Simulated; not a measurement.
# Li2Mg6CO (slab): what the fields show

```
CELL_PARAMETERS angstrom
4.86547 0.00000 0.00000
0.00000 4.86547 0.00000
0.00000 0.00000 23.65469
ATOMIC_POSITIONS crystal
Mg 0.50000 0.00000 0.16910
Mg 0.00000 0.50000 0.16910
Li 0.00000 0.00000 0.24182
Mg 0.50000 0.50000 0.24182
Mg 0.00000 0.50000 0.31718
Mg 0.50000 0.00000 0.31718
Li 0.50000 0.50000 0.39322
Mg 0.00000 0.00000 0.39335
O 0.70000 0.00000 0.50737
C 0.70000 0.00000 0.55598
```

Not relaxed (largest force 1.3 eV/Å).

Method: DFT PBE+D3(BJ), scalar-relativistic, plane waves, PAW.

The density is the valence pseudo-density of a PAW calculation; it isn't the true density close to the nuclei.

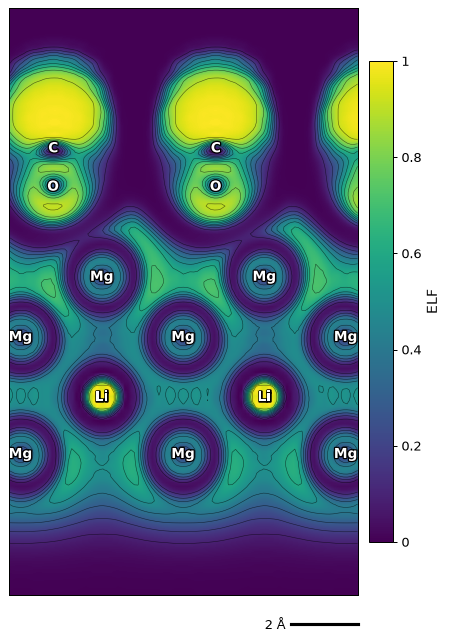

Figure 1. ELF on the (010) plane of the calculation cell, a cut from vacuum to vacuum.

**Interpret the plot.**

The plane passes through Mg, Li, O and C nuclei. C–O (1.15 Å): the ELF peaks at about 0.85 between the atoms. Li–Mg (2.98 Å): the ELF is about 0.45 at the midpoint. Mg–O (3.07 Å): the ELF is about 0.05 at the midpoint (no localised pair shows between them). Li–Mg (3.02 Å): the ELF is about 0.45 at the midpoint. Mg–Mg (3.03 Å): the ELF peaks at about 0.65 between the atoms. The ELF also peaks beside O, away from the bonds: lone-pair regions. The features right at Li lie inside the PAW spheres, where the map follows smoothed inner orbitals and isn't to be read closely.

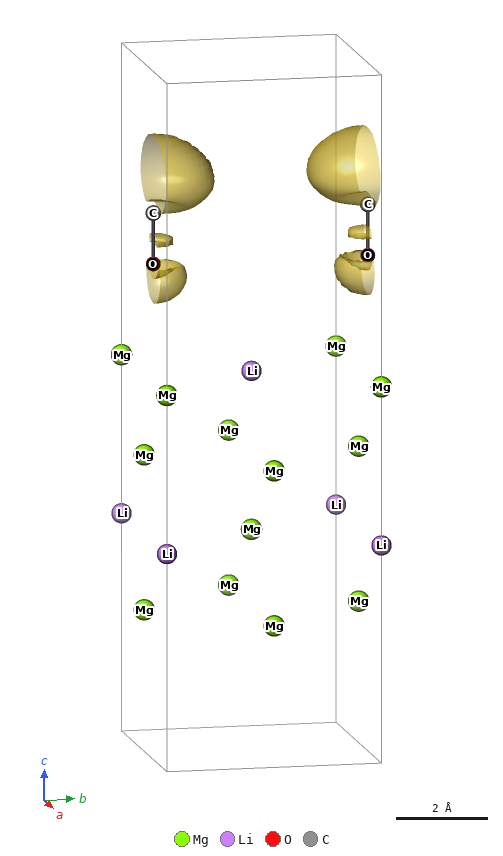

Figure 2. Isosurface of the ELF at 0.8 (yellow), seen slightly off an axis. Only the valence region is drawn (cores and ρ < 0.01 e/Å³ removed). Sticks mark near contacts.

**Where are the electrons localised?**

The ELF exceeds this value in one region between bonded C–O atoms, one lobe on C, pointing away from the bonds (lone pairs) and one lobe on O, pointing away from the bonds (lone pairs, which may merge into one lobe), counted in one cell of 10 atoms. Counts are for one cell; the picture repeats the cell along the surface.

**Does the calculation make it a metal, or give it a gap?**

It is metallic or semimetallic at this level of theory: no gap opens.

Time and hardware: the PBE+D3(BJ) single point behind this (10 atoms in its input) took 57 s (wall time) on one thread of Arm Neoverse V1, with a peak memory of 0.73 GiB. The command was `dft run input.yaml --threads 1 --pin off --max-ram 3072MiB --backend cpu --events-out ev --progress --plain --runs-dir out`. The host was shared with other jobs. The program was a development build.
